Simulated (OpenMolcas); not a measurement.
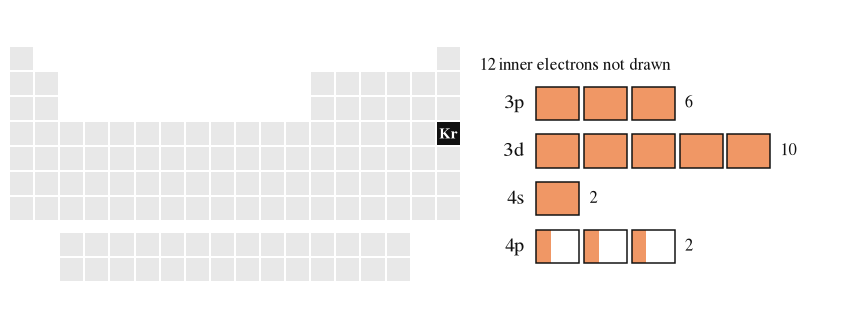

Figure 1. Left, the place of krypton in the periodic table; right, the outer shells of the leading configuration of the lowest level: a box for each of the 2l + 1 orbitals, shaded by the share of the shell that is filled, with the electron count at the right.

Multiconfigurational calculation for Kr⁴⁺

Kr⁴⁺. Computed at this level: state-averaged SS-RASPT2, IPEA shift 0.25, real shift 0.2 hartree, closed shells 3d correlated, active space 4 electrons in the shells 4s 4p 4d; RAS3 4d with at most 2 electrons, basis ANO-RCC, DKH2 scalar Hamiltonian, spin-orbit coupling by RASSI with atomic mean-field integrals (OpenMolcas).

### Input file
```
&GATEWAY
Coord
1

Kr 0.0 0.0 0.0
Basis=ANO-RCC
Group=XYZ
NoMove
AngMom=0.0 0.0 0.0
AMFI
&SEWARD
&RASSCF
FileOrb=start.orb
Symmetry=1
Spin=3
nActEl=4 0 0
Inactive=8 6
Ras2=1 3
CIRoot=6 6 1
SDav=6
CIMx=300
Iter=120 100
PrWF=0.3
OrbListing=Nothing
MaxOrb=0
Atom
>>> COPY $Project.JobIph JOBPRE
&RASSCF
FileOrb=start.orb
Symmetry=1
Spin=3
nActEl=4 0 2
Inactive=8 6
Ras2=1 3
Ras3=5 0
CIRoot=6 6 1
SDav=211
CIMx=300
Iter=120 100
PrWF=0.3
OrbListing=Nothing
MaxOrb=0
Thrs=2.0e-7 1.0e-1 5.0e-4
Atom
>>> COPY $Project.JobIph JOB001
&RASSCF
FileOrb=start.orb
Symmetry=1
Spin=1
nActEl=4 0 2
Inactive=8 6
Ras2=1 3
Ras3=5 0
CIRoot=12 12 1
SDav=192
CIMx=300
Iter=120 100
PrWF=0.3
OrbListing=Nothing
MaxOrb=0
Thrs=2.0e-7 1.0e-1 5.0e-4
Atom
>>> COPY $Project.JobIph JOB002
&RASSCF
FileOrb=start.orb
Symmetry=2
Spin=5
nActEl=4 0 2
Inactive=8 6
Ras2=1 3
Ras3=5 0
CIRoot=1 1 1
SDav=36
CIMx=300
Iter=120 100
PrWF=0.3
OrbListing=Nothing
MaxOrb=0
Thrs=2.0e-7 1.0e-1 5.0e-4
Atom
>>> COPY $Project.JobIph JOB003
&RASSCF
FileOrb=start.orb
Symmetry=2
Spin=3
nActEl=4 0 2
Inactive=8 6
Ras2=1 3
Ras3=5 0
CIRoot=9 9 1
SDav=174
CIMx=300
Iter=120 100
PrWF=0.3
OrbListing=Nothing
MaxOrb=0
Thrs=2.0e-7 1.0e-1 5.0e-4
Atom
>>> COPY $Project.JobIph JOB004
&RASSCF
FileOrb=start.orb
Symmetry=2
Spin=1
nActEl=4 0 2
Inactive=8 6
Ras2=1 3
Ras3=5 0
CIRoot=8 8 1
SDav=138
CIMx=300
Iter=120 100
PrWF=0.3
OrbListing=Nothing
MaxOrb=0
Thrs=2.0e-7 1.0e-1 5.0e-4
Atom
>>> COPY $Project.JobIph JOB005
&RASSI
NrOfJobIphs=5 6 12 1 9 8
1 2 3 4 5 6
1 2 3 4 5 6 7 8 9 10 11 12
1
1 2 3 4 5 6 7 8 9
1 2 3 4 5 6 7 8
IphNames
JOB001
JOB002
JOB003
JOB004
JOB005
EJob
SpinOrbit
DIPRint=1.0
SOCoupling=1000.0
Subsets=2
MEES
Property=10
'ANGMOM' 1 'ANGMOM' 2 'ANGMOM' 3 'MLTPL  1' 1 'MLTPL  1' 2 'MLTPL  1' 3
'AMFI' 1 'AMFI' 2 'AMFI' 3 'MLTPL  2' 6
SOProperty=3
'ANGMOM' 1 'ANGMOM' 2 'ANGMOM' 3
>>> COPY JOB001 $Project.JobIph
&CASPT2
Multistate=6 1 2 3 4 5 6
Frozen=3 6
IPEA=0.25
Shift=0.2
MaxIter=60
WThr=0.0 0.3 0.05
PrWF=0.5
NoMix
>>> COPY JOB002 $Project.JobIph
&CASPT2
Multistate=12 1 2 3 4 5 6 7 8 9 10 11 12
Frozen=3 6
IPEA=0.25
Shift=0.2
MaxIter=60
WThr=0.0 0.3 0.05
PrWF=0.5
NoMix
>>> COPY JOB003 $Project.JobIph
&CASPT2
Multistate=1 1
Frozen=3 6
IPEA=0.25
Shift=0.2
MaxIter=60
WThr=0.0 0.3 0.05
PrWF=0.5
NoMix
>>> COPY JOB004 $Project.JobIph
&CASPT2
Multistate=9 1 2 3 4 5 6 7 8 9
Frozen=3 6
IPEA=0.25
Shift=0.2
MaxIter=60
WThr=0.0 0.3 0.05
PrWF=0.5
NoMix
>>> COPY JOB005 $Project.JobIph
&CASPT2
Multistate=8 1 2 3 4 5 6 7 8
Frozen=3 6
IPEA=0.25
Shift=0.2
MaxIter=60
WThr=0.0 0.3 0.05
PrWF=0.5
NoMix
```

The file start.orb holds starting orbitals from an earlier step. A driver script formed the levels outside the program, from RASSI's spin-orbit matrix and the CASPT2 energies (for multi-state variants, the effective Hamiltonian), averaged over the components of each term or state. The log and the time are those of the CASPT2 step.

### Output (extracts)
```
--- CASPT2 ---
Orbital specifications:
      -----------------------

      Symmetry species                           1   2
                                                ag  au
      Frozen orbitals                            3   6
      Inactive orbitals                          5   0
      Active orbitals                            6   3
      Secondary orbitals                        43  43
      Deleted orbitals                           0   0
      Number of basis functions                 57  52
Type of calculation                        MS-CASPT2
      Fock operator                              state-specific
      IPEA shift                                 0.25
      Real shift                                 0.20
      Imaginary shift                            0.00
      The input orbitals will be transformed to quasi-canonical
Reference energy:       -2783.6473257898
      E2 (Non-variational):      -0.2190277287
      Shift correction:          -0.0033141000
      E2 (Variational):          -0.2223418287
      Total energy:           -2783.8696676185
      Residual norm:              0.0000001727
      Reference weight:           0.98370
      Contributions to the CASPT2 correlation energy
      Active & Virtual Only:         -0.0223272188
      One Inactive Excited:          -0.0569021868
      Two Inactive Excited:          -0.1397983231
Reference energy:       -2783.6473257897
      E2 (Non-variational):      -0.2190249484
      Shift correction:          -0.0033139270
      E2 (Variational):          -0.2223388754
      Total energy:           -2783.8696646652
      Residual norm:              0.0000001728
      Reference weight:           0.98370
      Contributions to the CASPT2 correlation energy
      Active & Virtual Only:         -0.0223245042
      One Inactive Excited:          -0.0569021216
      Two Inactive Excited:          -0.1397983227
::    CASPT2 Root  1     Total energy:  -2783.86966762
::    CASPT2 Root  2     Total energy:  -2783.86966467
::    CASPT2 Root  3     Total energy:  -2783.86966473
::    CASPT2 Root  4     Total energy:  -2782.63957362
::    CASPT2 Root  5     Total energy:  -2782.63957371
::    CASPT2 Root  6     Total energy:  -2782.63958902
::    MS-CASPT2 Root  1     Total energy:  -2783.86979101
::    MS-CASPT2 Root  2     Total energy:  -2783.86978812
::    MS-CASPT2 Root  3     Total energy:  -2783.86978805
::    MS-CASPT2 Root  4     Total energy:  -2782.63946563
::    MS-CASPT2 Root  5     Total energy:  -2782.63945033
::    MS-CASPT2 Root  6     Total energy:  -2782.63945024
--- CASPT2 ---
Orbital specifications:
      -----------------------

      Symmetry species                           1   2
                                                ag  au
      Frozen orbitals                            3   6
      Inactive orbitals                          5   0
      Active orbitals                            6   3
      Secondary orbitals                        43  43
      Deleted orbitals                           0   0
      Number of basis functions                 57  52
Type of calculation                        MS-CASPT2
      Fock operator                              state-specific
      IPEA shift                                 0.25
      Real shift                                 0.20
      Imaginary shift                            0.00
      The input orbitals will be transformed to quasi-canonical
Reference energy:       -2783.5789381274
      E2 (Non-variational):      -0.2283750416
      Shift correction:          -0.0039998847
      E2 (Variational):          -0.2323749263
      Total energy:           -2783.8113130537
      Residual norm:              0.0000003420
      Reference weight:           0.98039
      Contributions to the CASPT2 correlation energy
      Active & Virtual Only:         -0.0318821620
      One Inactive Excited:          -0.0567560687
      Two Inactive Excited:          -0.1397368110
Reference energy:       -2783.5789381274
      E2 (Non-variational):      -0.2283751670
      Shift correction:          -0.0039998972
      E2 (Variational):          -0.2323750642
      Total energy:           -2783.8113131915
      Residual norm:              0.0000003421
      Reference weight:           0.98039
      Contributions to the CASPT2 correlation energy
      Active & Virtual Only:         -0.0318822912
      One Inactive Excited:          -0.0567560652
      Two Inactive Excited:          -0.1397368105
::    CASPT2 Root  1     Total energy:  -2783.81131305
::    CASPT2 Root  2     Total energy:  -2783.81131319
::    CASPT2 Root  3     Total energy:  -2783.81131719
::    CASPT2 Root  4     Total energy:  -2783.81132039
::    CASPT2 Root  5     Total energy:  -2783.81135143
::    CASPT2 Root  6     Total energy:  -2783.72158694
::    CASPT2 Root  7     Total energy:  -2782.60546483
::    CASPT2 Root  8     Total energy:  -2782.60556139
::    CASPT2 Root  9     Total energy:  -2782.60558529
::    CASPT2 Root 10     Total energy:  -2782.60558527
::    CASPT2 Root 11     Total energy:  -2782.60558527
::    CASPT2 Root 12     Total energy:  -2782.46006270
::    MS-CASPT2 Root  1     Total energy:  -2783.81152552
::    MS-CASPT2 Root  2     Total energy:  -2783.81150014
::    MS-CASPT2 Root  3     Total energy:  -2783.81145699
::    MS-CASPT2 Root  4     Total energy:  -2783.81144585
::    MS-CASPT2 Root  5     Total energy:  -2783.81140596
::    MS-CASPT2 Root  6     Total energy:  -2783.72222085
::    MS-CASPT2 Root  7     Total energy:  -2782.60544497
::    MS-CASPT2 Root  8     Total energy:  -2782.60544203
::    MS-CASPT2 Root  9     Total energy:  -2782.60543841
::    MS-CASPT2 Root 10     Total energy:  -2782.60541769
::    MS-CASPT2 Root 11     Total energy:  -2782.60532513
::    MS-CASPT2 Root 12     Total energy:  -2782.45942342
--- CASPT2 ---
Orbital specifications:
      -----------------------

      Symmetry species                           1   2
                                                ag  au
      Frozen orbitals                            3   6
      Inactive orbitals                          5   0
      Active orbitals                            6   3
      Secondary orbitals                        43  43
      Deleted orbitals                           0   0
      Number of basis functions                 57  52
Type of calculation                        SS-CASPT2
      Fock operator                              state-specific
      IPEA shift                                 0.25
      Real shift                                 0.20
      Imaginary shift                            0.00
      The input orbitals will be transformed to quasi-canonical
Reference energy:       -2783.2608217689
      E2 (Non-variational):      -0.1983179680
      Shift correction:          -0.0026442619
      E2 (Variational):          -0.2009622298
      Total energy:           -2783.4617839987
      Residual norm:              0.0000002001
      Reference weight:           0.98695
      Contributions to the CASPT2 correlation energy
      Active & Virtual Only:         -0.0077750009
      One Inactive Excited:          -0.0506695364
      Two Inactive Excited:          -0.1398734306
::    CASPT2 Root  1     Total energy:  -2783.46178400
--- CASPT2 ---
Orbital specifications:
      -----------------------

      Symmetry species                           1   2
                                                ag  au
      Frozen orbitals                            3   6
      Inactive orbitals                          5   0
      Active orbitals                            6   3
      Secondary orbitals                        43  43
      Deleted orbitals                           0   0
      Number of basis functions                 57  52
Type of calculation                        MS-CASPT2
      Fock operator                              state-specific
      IPEA shift                                 0.25
      Real shift                                 0.20
      Imaginary shift                            0.00
      The input orbitals will be transformed to quasi-canonical
Reference energy:       -2783.0897715609
      E2 (Non-variational):      -0.2134822843
      Shift correction:          -0.0036205334
      E2 (Variational):          -0.2171028178
      Total energy:           -2783.3068743787
      Residual norm:              0.0000007858
      Reference weight:           0.98222
      Contributions to the CASPT2 correlation energy
      Active & Virtual Only:         -0.0218907556
      One Inactive Excited:          -0.0524416182
      Two Inactive Excited:          -0.1391499106
Reference energy:       -2783.0897715609
      E2 (Non-variational):      -0.2134577254
      Shift correction:          -0.0036174985
      E2 (Variational):          -0.2170752239
      Total energy:           -2783.3068467847
      Residual norm:              0.0000007727
      Reference weight:           0.98223
      Contributions to the CASPT2 correlation energy
      Active & Virtual Only:         -0.0218828272
      One Inactive Excited:          -0.0524249949
      Two Inactive Excited:          -0.1391499033
::    CASPT2 Root  1     Total energy:  -2783.30687438
::    CASPT2 Root  2     Total energy:  -2783.30684678
::    CASPT2 Root  3     Total energy:  -2783.30686473
::    CASPT2 Root  4     Total energy:  -2783.30688742
::    CASPT2 Root  5     Total energy:  -2783.30688197
::    CASPT2 Root  6     Total energy:  -2783.22647916
::    CASPT2 Root  7     Total energy:  -2783.22647987
::    CASPT2 Root  8     Total energy:  -2783.22647967
::    CASPT2 Root  9     Total energy:  -2783.03878872
::    MS-CASPT2 Root  1     Total energy:  -2783.30694141
::    MS-CASPT2 Root  2     Total energy:  -2783.30690766
::    MS-CASPT2 Root  3     Total energy:  -2783.30689541
::    MS-CASPT2 Root  4     Total energy:  -2783.30682788
::    MS-CASPT2 Root  5     Total energy:  -2783.30678305
::    MS-CASPT2 Root  6     Total energy:  -2783.22647987
::    MS-CASPT2 Root  7     Total energy:  -2783.22647967
::    MS-CASPT2 Root  8     Total energy:  -2783.22647916
::    MS-CASPT2 Root  9     Total energy:  -2783.03878858
--- CASPT2 ---
Orbital specifications:
      -----------------------

      Symmetry species                           1   2
                                                ag  au
      Frozen orbitals                            3   6
      Inactive orbitals                          5   0
      Active orbitals                            6   3
      Secondary orbitals                        43  43
      Deleted orbitals                           0   0
      Number of basis functions                 57  52
Type of calculation                        MS-CASPT2
      Fock operator                              state-specific
      IPEA shift                                 0.25
      Real shift                                 0.20
      Imaginary shift                            0.00
      The input orbitals will be transformed to quasi-canonical
Reference energy:       -2782.9287891912
      E2 (Non-variational):      -0.2232077859
      Shift correction:          -0.0042607546
      E2 (Variational):          -0.2274685405
      Total energy:           -2783.1562577317
      Residual norm:              0.0000002396
      Reference weight:           0.97914
      Contributions to the CASPT2 correlation energy
      Active & Virtual Only:         -0.0295709645
      One Inactive Excited:          -0.0559888027
      Two Inactive Excited:          -0.1376480187
Reference energy:       -2782.9287891912
      E2 (Non-variational):      -0.2232005203
      Shift correction:          -0.0042624027
      E2 (Variational):          -0.2274629229
      Total energy:           -2783.1562521141
      Residual norm:              0.0000002463
      Reference weight:           0.97913
      Contributions to the CASPT2 correlation energy
      Active & Virtual Only:         -0.0295428993
      One Inactive Excited:          -0.0560096053
      Two Inactive Excited:          -0.1376480156
::    CASPT2 Root  1     Total energy:  -2783.15625773
::    CASPT2 Root  2     Total energy:  -2783.15625211
::    CASPT2 Root  3     Total energy:  -2783.15625207
::    CASPT2 Root  4     Total energy:  -2783.15625200
::    CASPT2 Root  5     Total energy:  -2783.15625205
::    CASPT2 Root  6     Total energy:  -2783.01704937
::    CASPT2 Root  7     Total energy:  -2783.01704669
::    CASPT2 Root  8     Total energy:  -2783.01707989
::    MS-CASPT2 Root  1     Total energy:  -2783.15628796
::    MS-CASPT2 Root  2     Total energy:  -2783.15625468
::    MS-CASPT2 Root  3     Total energy:  -2783.15625180
::    MS-CASPT2 Root  4     Total energy:  -2783.15624898
::    MS-CASPT2 Root  5     Total energy:  -2783.15622254
::    MS-CASPT2 Root  6     Total energy:  -2783.01707989
::    MS-CASPT2 Root  7     Total energy:  -2783.01704937
::    MS-CASPT2 Root  8     Total energy:  -2783.01704669
```

### Spin-orbit levels, grouped by J and assigned

```tsv
Configuration	Level	E (cm⁻¹)	LS purity (%)	Landé g
4s² 4p²	³P₀	0	97	–
4s² 4p²	³P₁	3,255	100	1.501
4s² 4p²	³P₂	6,823	93	1.466
4s² 4p²	¹D₂	19,120	93	1.035
4s² 4p²	¹S₀	39,010	97	–
4s 4p³	⁵S°₂	94,630	99	1.999
4s 4p³	³D°₁	128,100	97	0.523
4s 4p³	³D°₂	128,200	96	1.180
4s 4p³	³D°₃	129,100	100	1.334
4s 4p³	³P°₀	146,700	100	–
4s 4p³	³P°₁	147,000	97	1.480
4s 4p³	³P°₂	147,200	92	1.476
4s 4p³	¹D°₂	162,500	97	1.015
```

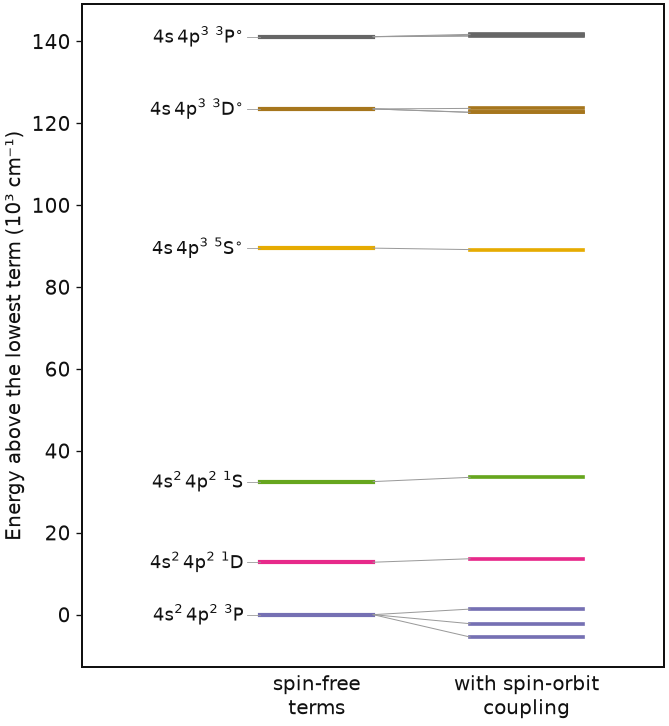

Figure 2. Terms of Kr V (Kr⁴⁺) without and with spin-orbit coupling; the J values are left off. 4s² 4p² ³P (at 0) splits over 6,820 cm⁻¹ into J = 0, 1, 2 from the bottom up (normal); 4s² 4p² ¹D (at 12,800 cm⁻¹) gives the one level J = 2; 4s² 4p² ¹S (at 32,500 cm⁻¹) gives the one level J = 0; 4s 4p³ ⁵S° (at 89,500 cm⁻¹) gives the one level J = 2; 4s 4p³ ³D° (at 124,000 cm⁻¹) splits over 983 cm⁻¹ into J = 1, 2, 3 from the bottom up (normal); 4s 4p³ ³P° (at 141,000 cm⁻¹) splits over 462 cm⁻¹ into J = 0, 1, 2 from the bottom up (normal). The ground level lies 5,470 cm⁻¹ below the lowest term.

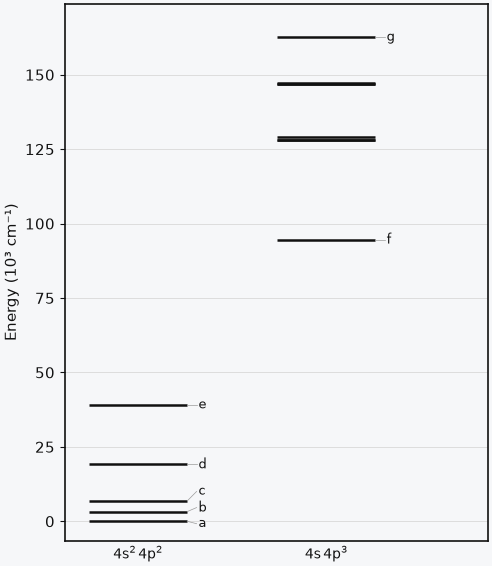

Figure 3. The lowest computed levels of Kr⁴⁺ (krypton, Z = 36), 7 of them lettered. a: 4s² 4p² ³P₀ at 0; b: 4s² 4p² ³P₁ at 3,250 cm⁻¹; c: 4s² 4p² ³P₂ at 6,820 cm⁻¹; d: 4s² 4p² ¹D₂ at 19,100 cm⁻¹; e: 4s² 4p² ¹S₀ at 39,000 cm⁻¹; f: 4s 4p³ ⁵S°₂ at 94,600 cm⁻¹; g: 4s 4p³ ¹D°₂ at 163,000 cm⁻¹.

### Summary

```tsv
quantity	value
outcome	converged
lowest level	4s² 4p² ³P₀
first excited level	4s² 4p² ³P₁, 3,255 cm⁻¹ (measured: 3,743)
energy of the lowest spin-free term	−2783.86967 hartree
energy of the lowest spin-orbit level	−2783.89457 hartree
CASPT2 correlation energy	−0.2223 hartree
largest spread among components of a term	26.4 cm⁻¹
lowest reference weight	0.974
hardware	1 CPU thread, shared host
wall time	2.1 min
```

### Remarks

The run is of multi-state type; this report uses its single-state energies. Limits: extra active shells serve correlation only, their own levels not computed; only configurations of the active space are included.
